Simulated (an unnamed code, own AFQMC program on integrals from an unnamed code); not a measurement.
# C2H4 (singlet): quantum Monte Carlo beside coupled cluster at scale of all distances = 1.135, 6-31G

How near does AFQMC come to the top of the ladder for C2H4 (singlet)?

Method: 6-31G, frozen cores; program: unnamed code, Gaussian basis, and an in-house AFQMC program on its integrals; all values are calculated.

Plan: PBE (unrestricted); r2SCAN (unrestricted); PBE0 (unrestricted); B3LYP (unrestricted); wB97M-V (unrestricted); B2PLYP (unrestricted); CCSD(T) on RHF; CCSDT(Q) on RHF; Phaseless AFQMC, CISD trial on RHF; Free-projection AFQMC, CID trial on RHF; UHF; CCSD(T) on UHF; CCSDT(Q) on UHF; Phaseless AFQMC, CISD trial on UHF; Free-projection AFQMC, CID trial on UHF.

7 further runs of the same task are left out: 7 that didn't finish.

**1. The geometry**

The geometry derives from a PBE0/def2-TZVP stationary point (not a proven minimum). All distances are scaled together.

6 atoms, charge 0, spin multiplicity 1.

Atoms are counted from 1 here; the program's logs count them from 0.

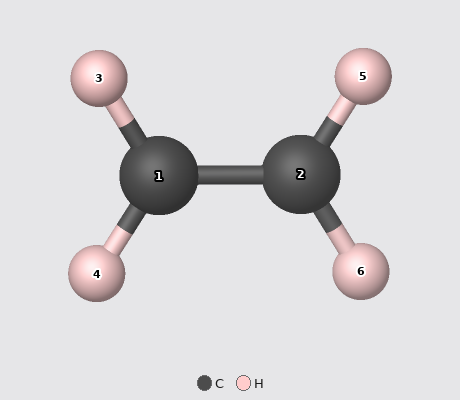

The structure; carbon dark grey, hydrogen pink; atoms are numbered from 1 in the order of the file.

**2. PBE (unrestricted)**

in.yaml reads:

```yaml
crystal:
  periodic: [false, false, false]
  atoms:
    - {symbol: C, position_ang: [0.000000, 0.000000, 0.750789]}
    - {symbol: C, position_ang: [0.000000, 0.000000, -0.750789]}
    - {symbol: H, position_ang: [0.000000, 1.047809, 1.397155]}
    - {symbol: H, position_ang: [0.000000, -1.047809, 1.397155]}
    - {symbol: H, position_ang: [0.000000, 1.047809, -1.397155]}
    - {symbol: H, position_ang: [0.000000, -1.047809, -1.397155]}
basis:
  gaussian: {orbitals: 6-31G}
magnetization: {spin_polarized: true, initial_magnetization: 0}
hamiltonian: {xc: {name: PBE}}
output: {orbitals: {seedname: orbitals}}
```

Run with:

```console
> dft run in.yaml --threads 1 --pin off --events-out ev --progress --plain --max-ram 1382MiB
```

Standard output:

```text
Functional definition: PBE
  name "PBE"
  cite "Perdew, Burke & Ernzerhof, Phys. Rev. Lett. 77, 3865 (1996) doi:10.1103/PhysRevLett.77.3865"
  parent pbe
  parameter kappa = 0.804
  parameter beta = 0.06672455060314922
  exchange = pbe_x(kappa = kappa, mu = beta*pi^2/3)
  correlation = pbe_c(beta = beta)
382 factors; integrals over basis functions are off by at most 2.8e-4 eV
mean field evaluation 1: about -2130.1837 eV, gradient 2.3e1 eV
mean field evaluation 2: about -2126.8846 eV, gradient 3.2e1 eV
mean field evaluation 4: about -2133.2624 eV, gradient 5.7e-2 eV
mean field evaluation 8: about -2133.2519 eV, gradient 2.4e-3 eV
mean field -2133.25185976 eV, -78.3955598760 hartree, gradient 4.5e-5 eV, S^2 0.000000; 0 other end points of the search recorded, 0 dependent functions left out
reference -2133.25187697 eV, -78.3955605087 hartree; 8, 8 occupied and 18, 18 virtual orbitals, 382 factors
Total energy: -2133.25187697 eV, -78.3955605087 hartree
```

Wall time 0.48 s (1 thread of Arm Neoverse V2, shared host).

From the report: ⟨S²⟩ of the determinant 0.000 (pure singlet: 0.00).

**3. r2SCAN (unrestricted)**

Edit in.yaml of step 2 so:

```diff
@@ -12,3 +12,2 @@
 magnetization: {spin_polarized: true, initial_magnetization: 0}
-hamiltonian: {xc: {name: PBE}}
-output: {orbitals: {seedname: orbitals}}
+hamiltonian: {xc: {name: r2SCAN}}
```

Same command.

Standard output:

```text
Functional definition: r2SCAN
  name "r2SCAN"
  cite "Furness, Kaplan, Ning, Perdew & Sun, J. Phys. Chem. Lett. 11, 8208 (2020) doi:10.1021/acs.jpclett.0c02405"
  cite "Furness, Kaplan, Ning, Perdew & Sun, J. Phys. Chem. Lett. 11, 9248 (2020) doi:10.1021/acs.jpclett.0c03077"
  parent r2scan
  parameter k0 = 0.174
  parameter k1 = 0.065
  parameter a1 = 4.9479
  exchange = r2scan_x(k0 = k0, k1 = k1, a1 = a1)
  correlation = r2scan_c
382 factors; integrals over basis functions are off by at most 2.8e-4 eV
mean field evaluation 1: about -2132.3126 eV, gradient 2.0e1 eV
mean field evaluation 2: about -2130.9912 eV, gradient 2.5e1 eV
mean field evaluation 4: about -2134.6259 eV, gradient 5.5e-2 eV
mean field evaluation 8: about -2134.6174 eV, gradient 1.3e-3 eV
mean field evaluation 16: about -2134.6174 eV, gradient 2.9e-5 eV
mean field -2134.61736479 eV, -78.4457412603 hartree, gradient 2.9e-5 eV, S^2 0.000000; 1 other end points of the search recorded, 0 dependent functions left out
reference -2134.61737059 eV, -78.4457414736 hartree; 8, 8 occupied and 18, 18 virtual orbitals, 382 factors
Total energy: -2134.61737059 eV, -78.4457414736 hartree
```

Run time: 1.4 s. Hardware: 1 thread of Arm Neoverse V2, shared host.

From the report: ⟨S²⟩ of the determinant 0.000 (pure singlet: 0.00).

**4. PBE0 (unrestricted)**

Edit in.yaml of step 3 so:

```diff
@@ -12,2 +12,3 @@
 magnetization: {spin_polarized: true, initial_magnetization: 0}
-hamiltonian: {xc: {name: r2SCAN}}
+hamiltonian: {xc: {name: PBE0}}
+output: {orbitals: {seedname: orbitals}}
```

Same command.

Standard output:

```text
Functional definition: PBE0
  name "PBE0"
  cite "Adamo & Barone, J. Chem. Phys. 110, 6158 (1999) doi:10.1063/1.478522"
  cite "Perdew, Burke & Ernzerhof, Phys. Rev. Lett. 77, 3865 (1996) doi:10.1103/PhysRevLett.77.3865"
  parent pbe
  parameter a = 0.25
  parameter kappa = 0.804
  parameter beta = 0.06672455060314922
  exchange = (1 - a)*pbe_x(kappa = kappa, mu = beta*pi^2/3) + a*exact_x
  correlation = pbe_c(beta = beta)
382 factors; integrals over basis functions are off by at most 2.8e-4 eV
mean field evaluation 1: about -2131.5928 eV, gradient 1.7e1 eV
mean field evaluation 2: about -2131.4433 eV, gradient 1.8e1 eV
mean field evaluation 4: about -2133.2578 eV, gradient 2.4e-1 eV
mean field evaluation 8: about -2133.2496 eV, gradient 8.9e-4 eV
mean field evaluation 16: about -2132.1403 eV, gradient 4.3e0 eV
mean field -2133.24957536 eV, -78.3954759259 hartree, gradient 2.1e-6 eV, S^2 0.000000; 1 other end points of the search recorded, 0 dependent functions left out
reference -2133.24958807 eV, -78.3954763929 hartree; 8, 8 occupied and 18, 18 virtual orbitals, 382 factors
Total energy: -2133.24958807 eV, -78.3954763929 hartree
```

It took 0.6 s on 1 thread of Arm Neoverse V2, shared host.

From the report: ⟨S²⟩ of the determinant 0.000 (pure singlet: 0.00).

**5. B3LYP (unrestricted)**

Edit in.yaml of step 4 so:

```diff
@@ -12,3 +12,2 @@
 magnetization: {spin_polarized: true, initial_magnetization: 0}
-hamiltonian: {xc: {name: PBE0}}
-output: {orbitals: {seedname: orbitals}}
+hamiltonian: {xc: {name: B3LYP}}
```

Launched as before.

Standard output (excerpt; [...] marks lines left out):

```text
Functional definition: B3LYP
  name "B3LYP"
  cite "Stephens, Devlin, Chabalowski & Frisch, J. Phys. Chem. 98, 11623 (1994) doi:10.1021/j100096a001"
  cite "Becke, Phys. Rev. A 38, 3098 (1988) doi:10.1103/PhysRevA.38.3098"
  cite "Lee, Yang & Parr, Phys. Rev. B 37, 785 (1988) doi:10.1103/PhysRevB.37.785"
  cite "Vosko, Wilk & Nusair, Can. J. Phys. 58, 1200 (1980) doi:10.1139/p80-159"
[...]
382 factors; integrals over basis functions are off by at most 2.8e-4 eV
[...]
mean field -2136.23694827 eV, -78.5052598556 hartree, gradient 5.0e-6 eV, S^2 0.000000; 1 other end points of the search recorded, 0 dependent functions left out
reference -2136.23710017 eV, -78.5052654377 hartree; 8, 8 occupied and 18, 18 virtual orbitals, 382 factors
Total energy: -2136.23710017 eV, -78.5052654377 hartree
```

Wall time 0.6 s (1 thread of Arm Neoverse V2, shared host).

From the report: ⟨S²⟩ of the determinant 0.000 (pure singlet: 0.00).

**6. wB97M-V (unrestricted)**

Edit in.yaml of step 5 so:

```diff
@@ -12,2 +12,3 @@
 magnetization: {spin_polarized: true, initial_magnetization: 0}
-hamiltonian: {xc: {name: B3LYP}}
+hamiltonian: {xc: {name: wB97M-V}}
+output: {orbitals: {seedname: orbitals}}
```

Launched as before.

Standard output (excerpt; [...] marks lines left out):

```text
Functional definition: wB97M-V
  name "wB97M-V"
  cite "Mardirossian & Head-Gordon, J. Chem. Phys. 144, 214110 (2016) doi:10.1063/1.4952647"
  cite "Becke, J. Chem. Phys. 107, 8554 (1997) doi:10.1063/1.475007"
  cite "Vydrov & Van Voorhis, J. Chem. Phys. 133, 244103 (2010) doi:10.1063/1.3521275"
  # Of w^i u^j: cxij and so on, Table III.
[...]
  gx(w, u) = 1 - cx + cx01*u + cx10*w
  gss(w, u) = css00 + css04*u^4 + css10*w + css20*w^2 + css43*w^4*u^3
  gos(w, u) = cos00 + cos10*w + (cos20 + cos21*u)*w^2 + (cos60 + cos61*u)*w^6
[...]
      + integral(e_c_pw_mod_opposite_spin*gos(b97_w_opposite, b97_u_opposite)) + vv10(b, c)
382 factors; integrals over basis functions are off by at most 2.8e-4 eV
130 factors; integrals over basis functions are off by at most 5.6e-6 eV
[...]
mean field -2134.64560632 eV, -78.4467791174 hartree, gradient 3.6e-6 eV, S^2 0.000000; 1 other end points of the search recorded, 0 dependent functions left out
reference -2134.64562947 eV, -78.4467799681 hartree; 8, 8 occupied and 18, 18 virtual orbitals, 382 factors
Total energy: -2134.64562947 eV, -78.4467799681 hartree
```

It took 2.2 s on 1 thread of Arm Neoverse V2, shared host.

From the report: ⟨S²⟩ of the determinant 0.000 (pure singlet: 0.00).

**7. B2PLYP (unrestricted)**

Edit in.yaml of step 6 so:

```diff
@@ -12,3 +12,3 @@
 magnetization: {spin_polarized: true, initial_magnetization: 0}
-hamiltonian: {xc: {name: wB97M-V}}
-output: {orbitals: {seedname: orbitals}}
+hamiltonian: {xc: {name: B2PLYP}}
+correlation: {electrons: outside_noble_gas}
```

Launched as before.

Standard output (excerpt; [...] marks lines left out):

```text
Functional definition: B2PLYP
  name "B2PLYP"
  cite "Grimme, J. Chem. Phys. 124, 034108 (2006) doi:10.1063/1.2148954"
  cite "Becke, Phys. Rev. A 38, 3098 (1988) doi:10.1103/PhysRevA.38.3098"
  cite "Lee, Yang & Parr, Phys. Rev. B 37, 785 (1988) doi:10.1103/PhysRevB.37.785"
[...]
382 factors; integrals over basis functions are off by at most 2.8e-4 eV
[...]
mean field -2130.61158642 eV, -78.2985316206 hartree, gradient 2.4e-6 eV, S^2 0.086210; 4 other end points of the search recorded, 0 dependent functions left out
2 core orbitals not correlated: weight in the atoms' cores, before any rotation towards them, 1.000 or more for the frozen orbitals, at most 0.000 for the correlated occupied ones
reference -2130.61168195 eV, -78.2985351311 hartree; 6, 6 occupied and 18, 18 virtual orbitals, 382 factors
second order -7.03416053 eV of doubles, -0.00000000 eV of singles
Total energy: -2132.51090529 eV, -78.3683303016 hartree
```

It took 1.5 s on 1 thread of Arm Neoverse V2, shared host.

From the report: ⟨S²⟩ of the determinant 0.086 (pure singlet: 0.00).

**8. CCSD(T) on RHF**

Edit in.yaml of step 7 so:

```diff
@@ -11,4 +11,3 @@
   gaussian: {orbitals: 6-31G}
-magnetization: {spin_polarized: true, initial_magnetization: 0}
-hamiltonian: {xc: {name: B2PLYP}}
-correlation: {electrons: outside_noble_gas}
+magnetization: {spin_polarized: false}
+correlation: {method: ccsd_t, electrons: outside_noble_gas, hamiltonian_folder: ham}
```

Launched as before.

Standard output (excerpt; [...] marks lines left out):

```text
Functional definition: HF
  name "HF"
  cite "Fock, Z. Phys. 61, 126 (1930) doi:10.1007/BF01340294"
  parent pbe
[...]
382 factors; integrals over basis functions are off by at most 2.8e-4 eV
[...]
mean field -2120.23714602 eV, -77.9172779678 hartree, gradient 1.0e-6 eV, S^2 0.000000; 0 other end points of the search recorded, 0 dependent functions left out; unrestricted orbitals would lower it
2 core orbitals not correlated: weight in the atoms' cores, before any rotation towards them, 1.000 or more for the frozen orbitals, at most 0.000 for the correlated occupied ones
reference -2120.23714602 eV, -77.9172779678 hartree; 6, 6 occupied and 18, 18 virtual orbitals, 382 factors
second order -5.61895821 eV of doubles, -0.00000000 eV of singles
cycle   1  -5.99500467 eV  change   -3.8e-1 eV  update   8.1e-2
[...]
cycle   9  -6.47591109 eV  change    6.3e-6 eV  update   4.6e-6
perturbative correction -0.22295375 eV, -0.0081933991 hartree
Total energy: -2126.93601085 eV, -78.1634567098 hartree
```

Run time: 0.24 s. Hardware: 1 thread of Arm Neoverse V2, shared host.

From the report: correlation -6.6989 eV; T1 0.013; largest double amplitude 0.21.

This run also writes the integrals to the folder ham.

**9. CCSDT(Q) on RHF**

Edit in.yaml of step 8 so:

```diff
@@ -12,2 +12,2 @@
 magnetization: {spin_polarized: false}
-correlation: {method: ccsd_t, electrons: outside_noble_gas, hamiltonian_folder: ham}
+correlation: {method: ccsdt_q, electrons: outside_noble_gas}
```

Same command.

Standard output (excerpt; [...] marks lines left out):

```text
Functional definition: HF
  name "HF"
  cite "Fock, Z. Phys. 61, 126 (1930) doi:10.1007/BF01340294"
  parent pbe
[...]
628 factors; integrals over basis functions are off by at most 6.7e-8 eV
[...]
mean field -2120.23728071 eV, -77.9172829177 hartree, gradient 1.0e-6 eV, S^2 0.000000; 0 other end points of the search recorded, 0 dependent functions left out; unrestricted orbitals would lower it
2 core orbitals not correlated: weight in the atoms' cores, before any rotation towards them, 1.000 or more for the frozen orbitals, at most 0.000 for the correlated occupied ones
reference -2120.23728071 eV, -77.9172829177 hartree; 6, 6 occupied and 18, 18 virtual orbitals, 628 factors
second order -5.61904622 eV of doubles, -0.00000000 eV of singles
cycle   1  -5.99502671 eV  change   -3.8e-1 eV  update   9.1e-2
[...]
cycle  14  -6.70622273 eV  change   -6.2e-7 eV  update   1.7e-7
perturbative correction -0.01621186 eV, -0.0005957748 hartree
Total energy: -2126.95971530 eV, -78.1643278323 hartree
```

Run time: 1.2 s. Hardware: 1 thread of Arm Neoverse V2, shared host.

From the report: correlation -6.7224 eV; T1 0.012; largest double amplitude 0.23.

**10. Phaseless AFQMC, CISD trial on RHF**

It reads the integrals that the CCSD(T) run on this determinant wrote.

Run with:

```console
> afqmc ham --method phaseless --trial cisd --walkers 180 --populations 1 --least-time 40 --time-step 0.005 --steps-per-block 50 --equilibration-blocks 28 --max-blocks 300 --target-error 0.00042 --factor-cut 1e-05 --seed 1015 --release-times 0.24,0.51,0.99,1.62,2.4 --release-step 0.03 --release-every 4 --taylor-order 6
```

Standard output:

```text
orbitals 24  electrons 6 6  factors 170 of 382
reference energy -77.91727797 Eh
CCSD correlation -0.23798531 Eh in 9 cycles, weight of the determinant in the CISD state 0.8569
energy of the start -78.155263 Eh
 block  time / (1/Eh)  mean weight  energy / Eh
     1     0.250  1.0006  -78.150564
     2     0.500  0.9992  -78.151865
     3     0.750  1.0000  -78.155721
     4     1.000  1.0007  -78.156615
     5     1.250  0.9999  -78.160070
     6     1.500  0.9997  -78.163312
     7     1.750  1.0001  -78.161244
     8     2.000  0.9997  -78.160490
     9     2.250  0.9999  -78.166041
    10     2.500  1.0000  -78.155674
    17     4.250  0.9996  -78.169227
    25     6.250  0.9997  -78.158115
    33     8.250  1.0002  -78.161163
    41    10.250  0.9997  -78.159859
    49    12.250  0.9989  -78.164176
    57    14.250  1.0000  -78.160141
    65    16.250  1.0005  -78.162909
    73    18.250  1.0001  -78.162144
    81    20.250  1.0002  -78.167186
    89    22.250  1.0006  -78.161524
    97    24.250  1.0003  -78.160845
   105    26.250  1.0003  -78.157425
   113    28.250  0.9997  -78.157784
   121    30.250  1.0005  -78.167198
   129    32.250  1.0003  -78.162136
   137    34.250  1.0001  -78.161327
   145    36.250  0.9981  -78.163924
   153    38.250  1.0008  -78.165372
   161    40.250  1.0004  -78.172346
   169    42.250  1.0002  -78.168387
   177    44.250  1.0000  -78.164513
   185    46.250  0.9998  -78.166872
   193    48.250  1.0009  -78.167746
   201    50.250  0.9996  -78.167893
   209    52.250  1.0002  -78.161538
   217    54.250  1.0002  -78.159752
   225    56.250  1.0003  -78.158658
   233    58.250  0.9994  -78.166380
   241    60.250  1.0008  -78.160122
   249    62.250  0.9997  -78.158245
   257    64.250  1.0002  -78.167095
   265    66.250  1.0006  -78.162693
   273    68.250  0.9997  -78.160662
   281    70.250  1.0007  -78.157136
   289    72.250  1.0001  -78.160018
   297    74.250  0.9988  -78.159449
   305    76.250  0.9999  -78.164382
   313    78.250  0.9998  -78.156821
   321    80.250  0.9998  -78.157265
blocks merged  error / Eh  count
     1  0.000306  300
     2  0.000374  150
     4  0.000459  75
     8  0.000548  37
    16  0.000631  18
    32  0.000782  9
released: time / (1/Eh)  energy / Eh  error  mean overlap
  0.24  -78.163842  0.000498  1.0026
  0.51  -78.163963  0.000326  1.0026
  0.99  -78.164220  0.000344  0.9966
  1.62  -78.164552  0.000311  0.9919
  2.40  -78.164649  0.000423  0.9973
energy -78.163653 +/- 0.000631 Eh
```

Energy -2126.9414 ± 0.0172 eV. Caveats: constraint bias not in the error; error above the target. The error still grows with block length (0.0149 to 0.0213 eV), so the bar may be too small.

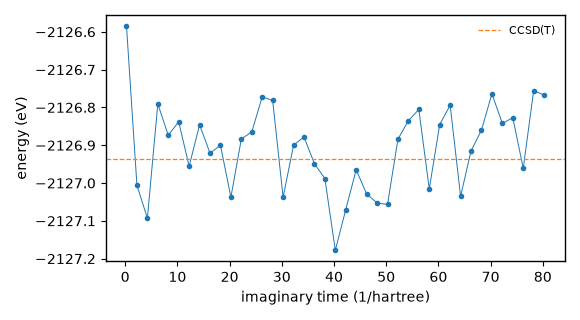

Block energies along the walk.

**11. Free-projection AFQMC, CID trial on RHF (settings varied)**

It reads the integrals that the CCSD(T) run on this determinant wrote.

Run with:

```console
> afqmc ham --method free --trial cid --walkers 100 --time-step 0.08 --max-blocks 60 --target-error 0.00084 --factor-cut 0.001 --seed 8299 --times 0.0,0.48,0.96,2.0,3.04,4.0 --taylor-order 10
```

Standard output:

```text
orbitals 24  electrons 6 6  factors 108 of 382
reference energy -77.91727797 Eh
CCSD correlation -0.23799889 Eh in 9 cycles, weight of the determinant in the CISD state 0.8569
repeat  energy at the last time / Eh  error
    10  -78.164133  0.001554
    20  -78.166111  0.001095
    30  -78.165936  0.000912
    40  -78.165099  0.000759
time / (1/Eh)  energy / Eh  error  mean overlap
  0.00  -78.154010  0.000456  1.1592
  0.48  -78.161738  0.000497  1.1538
  0.96  -78.163917  0.000474  1.1535
  2.00  -78.164327  0.000620  1.1637
  3.04  -78.163850  0.000620  1.2182
  4.00  -78.165118  0.000720  1.2307
energy -78.165118 +/- 0.000720 Eh
```

Energy -2126.9812 ± 0.0196 eV. Caveats: remainder of the start not in the error.

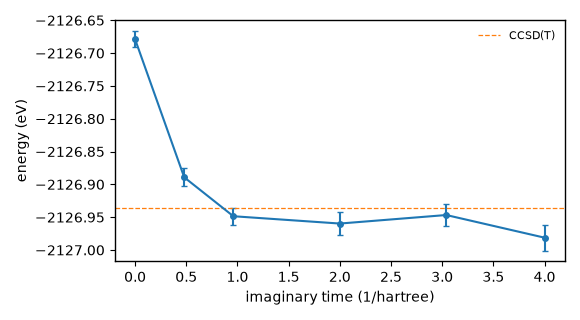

Energy against projection time, with error bars.

**12. UHF**

Edit in.yaml of step 9 so:

```diff
@@ -11,3 +11,4 @@
   gaussian: {orbitals: 6-31G}
-magnetization: {spin_polarized: false}
-correlation: {method: ccsdt_q, electrons: outside_noble_gas}
+magnetization: {spin_polarized: true, initial_magnetization: 0}
+hamiltonian: {xc: hf}
+output: {orbitals: {seedname: orbitals}}
```

Run with:

```console
> dft run in.yaml --threads 1 --pin off --events-out ev --progress --plain --max-ram 1382MiB
```

Standard output:

```text
Functional definition: HF
  name "HF"
  cite "Fock, Z. Phys. 61, 126 (1930) doi:10.1007/BF01340294"
  parent pbe
  exchange = exact_x
  correlation = 0
382 factors; integrals over basis functions are off by at most 2.8e-4 eV
mean field evaluation 1: about -2119.5592 eV, gradient 9.5e0 eV
mean field evaluation 2: about -2119.5569 eV, gradient 9.5e0 eV
mean field evaluation 4: about -2120.2311 eV, gradient 9.6e-1 eV
mean field evaluation 8: about -2120.2371 eV, gradient 1.5e-5 eV
mean field evaluation 16: about -2120.5929 eV, gradient 1.1e-2 eV
mean field evaluation 32: about -2119.5592 eV, gradient 9.5e0 eV
mean field -2120.59293806 eV, -77.9303530842 hartree, gradient 3.6e-5 eV, S^2 0.544276; 3 other end points of the search recorded, 0 dependent functions left out
reference -2120.59293806 eV, -77.9303530842 hartree; 8, 8 occupied and 18, 18 virtual orbitals, 382 factors
Total energy: -2120.59293806 eV, -77.9303530842 hartree
```

Run time: 0.15 s. Hardware: 1 thread of Arm Neoverse V2, shared host.

From the report: ⟨S²⟩ of the determinant 0.544 (pure singlet: 0.00). The determinant is far from a pure spin state, so its energy mixes those of several spin states (harmless only where they are near-degenerate, as at dissociation).

**13. CCSD(T) on UHF**

Edit in.yaml of step 12 so:

```diff
@@ -12,3 +12,2 @@
 magnetization: {spin_polarized: true, initial_magnetization: 0}
-hamiltonian: {xc: hf}
-output: {orbitals: {seedname: orbitals}}
+correlation: {method: ccsd_t, electrons: outside_noble_gas, hamiltonian_folder: ham}
```

Launched as before.

Standard output (excerpt; [...] marks lines left out):

```text
Functional definition: HF
  name "HF"
  cite "Fock, Z. Phys. 61, 126 (1930) doi:10.1007/BF01340294"
  parent pbe
[...]
382 factors; integrals over basis functions are off by at most 2.8e-4 eV
[...]
mean field -2120.59293806 eV, -77.9303530842 hartree, gradient 1.6e-6 eV, S^2 0.544275; 4 other end points of the search recorded, 0 dependent functions left out
determinant -2120.59293806 eV, -77.9303530842 hartree, with singles and doubles -2126.66381590 eV, -78.1534537296 hartree
determinant -2120.23714602 eV, -77.9172779678 hartree, with singles and doubles -2126.71304095 eV, -78.1552627171 hartree
2 core orbitals not correlated: weight in the atoms' cores, before any rotation towards them, 1.000 or more for the frozen orbitals, at most 0.000 for the correlated occupied ones
reference -2120.59293806 eV, -77.9303530842 hartree; 6, 6 occupied and 18, 18 virtual orbitals, 382 factors
second order -4.59969456 eV of doubles, -0.00000000 eV of singles
cycle   1  -6.07177600 eV  change   -9.0e-4 eV  update   4.1e-3
[...]
cycle   8  -6.08478511 eV  change   -3.3e-6 eV  update   9.3e-6
perturbative correction -0.20450127 eV, -0.0075152831 hartree
Total energy: -2126.88222444 eV, -78.1614800958 hartree
```

Wall time 0.63 s (1 thread of Arm Neoverse V2, shared host).

From the report: ⟨S²⟩ of the determinant 0.544 (pure singlet: 0.00); correlation -6.2893 eV; T1 0.081; largest double amplitude 0.25. The determinant is far from a pure spin state, so its energy mixes those of several spin states (harmless only where they are near-degenerate, as at dissociation).

This run also writes the integrals to the folder ham.

(Part 1 of 2 ends here.)
